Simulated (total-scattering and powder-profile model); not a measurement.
# Peak widths in the powder pattern of LiCo₂O₄: size and strain

LiCo₂O₄ (space group Cm, No. 8), with a = 10.037 Å, b = 2.887 Å, c = 5.020 Å and β = 102.0° (computed by DFT). The lines were simulated for Cu Kα₁ and Kα₂ radiation with everything equal but the crystallites: large ones, ones of 100 nm and 30 nm, and ones with a microstrain of 0.2 %. The left panel shows the shape that the simulation gives one line, without its neighbours; the right one shows the widths of all lines. All widths are those of the Kα₁ line alone; the Kα₂ line beside it widens the peak that is measured.

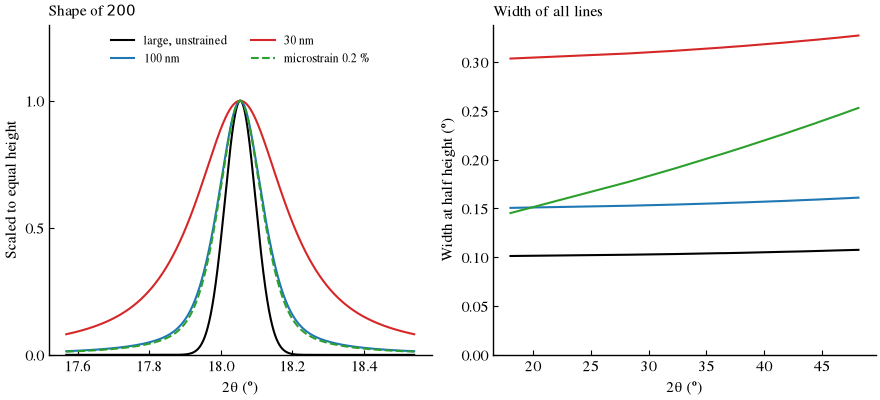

(200) at 18.1° is 0.101° wide for large, unstrained crystallites, which is the instrument's share, and 0.304° for crystallites of 30 nm. Scherrer's formula D = 0.9λ/(β cos θ), with the difference of 0.202° as β, gives 40 nm against the 30 nm put in; the two widths don't simply add, since the instrument's part is Gaussian and that of the size Lorentzian. Microstrain, a spread of the lattice constants, broadens lines by 4ε tan θ and so acts most at high angles (0.145° to 0.253° wide over this range at 0.2 %), while the size broadens them by 1/cos θ, nearly evenly at low angles. That difference tells the two apart. The run says nothing on whether this crystal structure is the stable one.
